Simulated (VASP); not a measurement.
**A VASP study of LaCr2Si2C (rev-vdW-DF2 + U): structure first, properties next**

Aim: relax LaCr2Si2C, then compute properties on the relaxed cell. The steps: magnetic order: ferromagnetic, magnetic order: antiferromagnetic within the cell, magnetic order: antiferromagnetic, q = (0, 0, 1/2), magnetic order: antiferromagnetic, q = (1/2, 1/2, 1/2), magnetic order: antiferromagnetic, q = (1/2, 1/2, 0), the orders side by side, relaxing cell and atoms (rev-vdW-DF2 + U), second relaxation, density, ELF and potential (rev-vdW-DF2 + U), band structure (rev-vdW-DF2 + U), density of states (rev-vdW-DF2 + U), volume scan with rev-vdW-DF2 + U and fit for rev-vdW-DF2 + U. The start is a computed cell from the Materials Project.

Calculated with VASP 6.6.1; rev-vdW-DF2, DFT+U (Cr d 4 eV), spin-polarised from a ferromagnetic start; plane waves and PAW (La, Cr_pv, Si, C), in the first sound run; inputs show where later runs differ.

### Step 1. Set-up

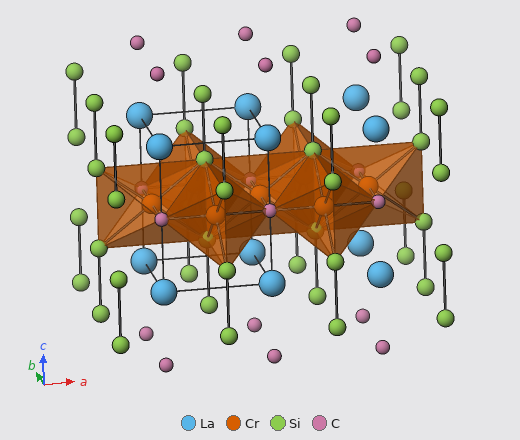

The cell as given, slightly off an axis (lanthanum blue, chromium orange, silicon green, carbon pink). 2×1×1 cells are drawn. Some periodic images of atoms are drawn too.

Coordinates:

```xyz
6
Lattice="4.0207 0.0000 0.0000 0.0000 4.0207 0.0000 0.0000 0.0000 5.5590" Properties=species:S:1:pos:R:3 pbc="T T T"
La    0.0000    0.0000    0.0000
Cr    0.0000    2.0104    2.7795
Cr    2.0104    0.0000    2.7795
Si    2.0104    2.0104    4.3099
Si    2.0104    2.0104    1.2491
C     0.0000    0.0000    2.7795
```

### Step 2. Magnetic order: ferromagnetic

The properties of a magnet depend on its order, so a few collinear patterns are compared first on the cell as listed, beginning with all moments parallel. rev-vdW-DF2 revises the exchange of vdW-DF2 for solids. LUSE_VDW switches on a nonlocal correlation term for dispersion. A Hubbard U penalises fractional filling of the localised shell, which semilocal functionals favour.

Contents of INCAR:

```
SYSTEM = LaCr2Si2C
PREC = Accurate
ENCUT = 520
EDIFF = 1E-06
NELM = 150
ISMEAR = 0
SIGMA = 0.05
LREAL = .FALSE.
ALGO = Normal
GGA = MK
AGGAC = 0
LUSE_VDW = .TRUE.
PARAM1 = 0.1234
PARAM2 = 0.711357
ZAB_VDW = -1.8867
LASPH = .TRUE.
NBANDS = 36
ISPIN = 2
MAGMOM = 0 3 3 0 0 0
LDAU = .TRUE.
LDAUTYPE = 2
LDAUL = -1 2 -1 -1
LDAUU = 0 4 0 0
LDAUJ = 0 0 0 0
LDAUPRINT = 1
LMAXMIX = 6
AMIX = 0.2
BMIX = 1E-04
AMIX_MAG = 0.8
BMIX_MAG = 1E-04
LORBIT = 11
LWAVE = .FALSE.
LCHARG = .FALSE.
KPAR = 8
ISIF = 2
```

Contents of POSCAR:

```
LaCr2Si2C
1.0
    4.0207253300      0.0000000000      0.0000000000
    0.0000000000      4.0207253300      0.0000000000
    0.0000000000      0.0000000000      5.5590229800
La Cr Si C
1 2 2 1
Direct
    0.0000000000      0.0000000000      0.0000000000
    0.0000000000      0.5000000000      0.5000000000
    0.5000000000      0.0000000000      0.5000000000
    0.5000000000      0.5000000000      0.7753029900
    0.5000000000      0.5000000000      0.2246970100
    0.0000000000      0.0000000000      0.5000000000
```

Contents of KPOINTS:

```
Automatic mesh
0
Gamma
6 6 4
0 0 0
```

PAW data sets: La, Cr_pv, Si and C (PBE family, release 64).

On the command line:

```bash
mpirun -np 8 vasp_std
```

What it wrote:

```text
[banner, memory and clock lines left out]
running    8 mpi-ranks, on    1 nodes
 distrk:  each k-point on    1 cores,    8 groups
 distr:  one band on    1 cores,    1 groups

 POSCAR found type information on POSCAR LaCrSiC
 POSCAR found :  4 types and       6 ions
|                                                                             |
|           W    W    AA    RRRRR   N    N  II  N    N   GGGG   !!!           |
|           W    W   A  A   R    R  NN   N  II  NN   N  G    G  !!!           |
|           W    W  A    A  R    R  N N  N  II  N N  N  G       !!!           |
|           W WW W  AAAAAA  RRRRR   N  N N  II  N  N N  G  GGG   !            |
|           WW  WW  A    A  R   R   N   NN  II  N   NN  G    G                |
|           W    W  A    A  R    R  N    N  II  N    N   GGGG   !!!           |
|                                                                             |
|     For optimal performance we recommend to set                             |
|       NCORE = 2 up to number-of-cores-per-socket                            |
|     NCORE specifies how many cores store one orbital (NPAR=cpu/NCORE).      |
|     This setting can greatly improve the performance of VASP for DFT.       |
|     The default, NCORE=1 might be grossly inefficient on modern             |
|     multi-core architectures or massively parallel machines. Do your        |
|     Unfortunately you need to use the default for GW and RPA                |
|     calculations (for HF NCORE is supported but not extensively tested      |
|     yet).                                                                   |
|                                                                             |

|                                                                             |
|               ----> ADVICE to this user running VASP <----                  |
|                                                                             |
|     You have switched on vdW-DFT.                                           |
|     This routine was written and supplied by Jiri Klimes. We recommend      |
|     that you carefully read and cite the following publications:            |
|       J. Klimes, D.R. Bowler, A. Michelides                                 |
|          J. Phys.: Cond Matt. 22 022201 (2010)                              |
|       J. Klimes, D.R. Bowler, A. Michelides                                 |
|          Phys. Rev. B. 83, 195131 (2011)                                    |
|     and references therein.                                                 |
|                                                                             |

|                                                                             |
|               ----> ADVICE to this user running VASP <----                  |
|                                                                             |
|     You enforced a specific xc type in the INCAR file but a different       |
|     [... a line on the potential file left out ...]
|     I HOPE YOU KNOW WHAT YOU ARE DOING!                                     |
|                                                                             |

 LDA part: xc-table for (Slater+PW92), standard interpolation
 POSCAR, INCAR and KPOINTS ok, starting setup
 FFT: planning ... GRIDC
 FFT: planning ... GRID_SOFT
 FFT: planning ... GRID
 WAVECAR not read
 entering main loop
       N       E                     dE             d eps       ncg     rms          rms(c)
DAV:   1     0.459764012264E+03    0.45976E+03   -0.21779E+04  5428   0.178E+03
DAV:   2     0.319109415533E+02   -0.42785E+03   -0.39054E+03  4496   0.393E+02
DAV:   3    -0.315380423770E+02   -0.63449E+02   -0.58699E+02  5532   0.139E+02
DAV:   4    -0.363561632904E+02   -0.48181E+01   -0.46092E+01  7664   0.387E+01
DAV:   5    -0.365698174674E+02   -0.21365E+00   -0.21030E+00  6728   0.663E+00    0.330E+01
DAV:   6    -0.317931552563E+02    0.47767E+01   -0.91011E+01  6824   0.552E+01    0.203E+01
DAV:   7    -0.282256722714E+02    0.35675E+01   -0.33059E+01  6748   0.354E+01    0.960E+00
DAV:   8    -0.286656848452E+02   -0.44001E+00   -0.34997E+00  7144   0.967E+00    0.648E+00
DAV:   9    -0.288804031903E+02   -0.21472E+00   -0.13394E+00  6808   0.650E+00    0.369E+00
DAV:  10    -0.289045191033E+02   -0.24116E-01   -0.32355E-01  6884   0.332E+00    0.245E+00
DAV:  11    -0.289063048774E+02   -0.17858E-02   -0.10125E-01  6464   0.170E+00    0.113E+00
DAV:  12    -0.289254385093E+02   -0.19134E-01   -0.60771E-02  6420   0.157E+00    0.385E-01
DAV:  13    -0.289275097625E+02   -0.20713E-02   -0.88557E-03  7496   0.539E-01    0.331E-01
DAV:  14    -0.289279746310E+02   -0.46487E-03   -0.16812E-03  6152   0.188E-01    0.226E-01
DAV:  15    -0.289286238371E+02   -0.64921E-03   -0.12494E-03  6648   0.142E-01    0.115E-01
DAV:  16    -0.289290294675E+02   -0.40563E-03   -0.46839E-04  6080   0.947E-02    0.492E-02
DAV:  17    -0.289290655835E+02   -0.36116E-04   -0.78459E-05  6232   0.474E-02    0.271E-02
DAV:  18    -0.289290869526E+02   -0.21369E-04   -0.23726E-05  5860   0.229E-02    0.173E-02
DAV:  19    -0.289290970872E+02   -0.10135E-04   -0.12928E-05  5648   0.182E-02    0.921E-03
DAV:  20    -0.289290990947E+02   -0.20075E-05   -0.43582E-06  5276   0.114E-02    0.338E-03
DAV:  21    -0.289290989840E+02    0.11067E-06   -0.36591E-07  2924   0.596E-03
   1 F= -.28929099E+02 E0= -.28928327E+02  d E =-.154439E-02  mag=     4.5182
```

It took 3.5 min on 8 MPI ranks of AMD EPYC 7R43, shared host; peak memory 4.4 GiB; 27 min of CPU time.

The logs omit lines about the potential files and the build; timing stands in the text.

[end of part 1 of 14]

[Lines on the potential files, build, host, timing and source positions are cut from VASP's logs without a mark.]

[Logs are printed without paths, hosts, clocks, repeated set-up lines and the standing remarks that a program may print on its own settings, such as how far it seeks lower states.]

[Hosts, paths, dates, database ids (printed as entryN), source tags and the programs' standing remarks are cut or masked in the printed files.]

[A measured line is paired with the nearest computed mode of its activity, which favours agreement.]

[In band tables of VASP the shares of atoms and orbitals are scaled to a sum of 1 inside the atoms' spheres.]
